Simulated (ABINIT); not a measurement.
# The band structure of PtSeS

PtSeS, trigonal, space group P3m1 (No. 156), a = 3.682 Å and c = 5.426 Å. The bands below were computed with LDA in ABINIT (a plane-wave cutoff of 1306 eV). Dots are the computed points. Zero is the top of the valence band.

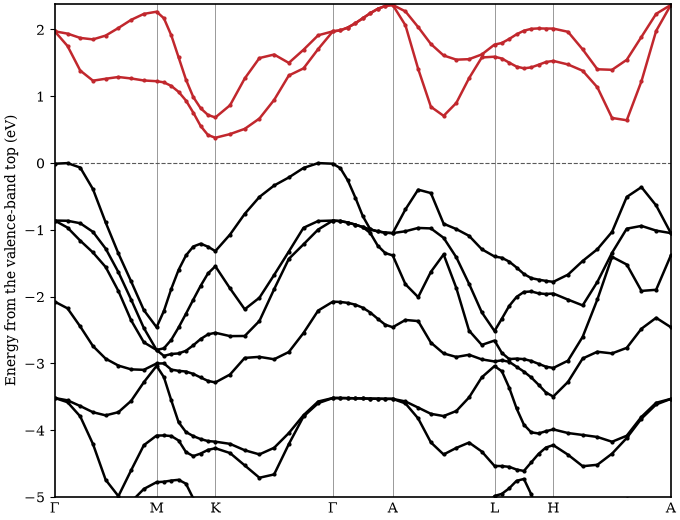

Along this path the valence-band top lies between Γ and K (about 12 % of the way from Γ) and the conduction-band bottom at K. The gap between them is 0.38 eV and indirect; the smallest vertical gap is 1.15 eV, between A and H (about 38 % of the way from A). Spin–orbit coupling is left out; with Pt in the crystal it would split and shift some of these bands, gaps included. The structure is taken as given: this run doesn't tell whether it is the form that the compound takes at room conditions.

```
point  highest filled (eV)  lowest empty (eV)  difference (eV)
    Γ                −0.01               1.97             1.98
    M                −2.46               1.23             3.68
    K                −1.32               0.38             1.70
    A                −1.05               2.37             3.42
    L                −1.40               1.59             2.99
    H                −1.78               1.53             3.31
```

Measured cost of this study's runs, whether or not they are used above (ABINIT, LDA, PtSeS, 3 atoms, cutoff 48 Ha), all on 4 MPI ranks of Intel Xeon Platinum 8259CL at 2.50GHz (Skylake/Cascade Lake), shared host:

| run | k-mesh | wall time |
| --- | --- | --- |
| SCF | 6×6×4 | 1.7 min |
| bands | – | 2.1 min |

Each time is that of one step. Some steps read the files of earlier runs, which need not all be listed here.
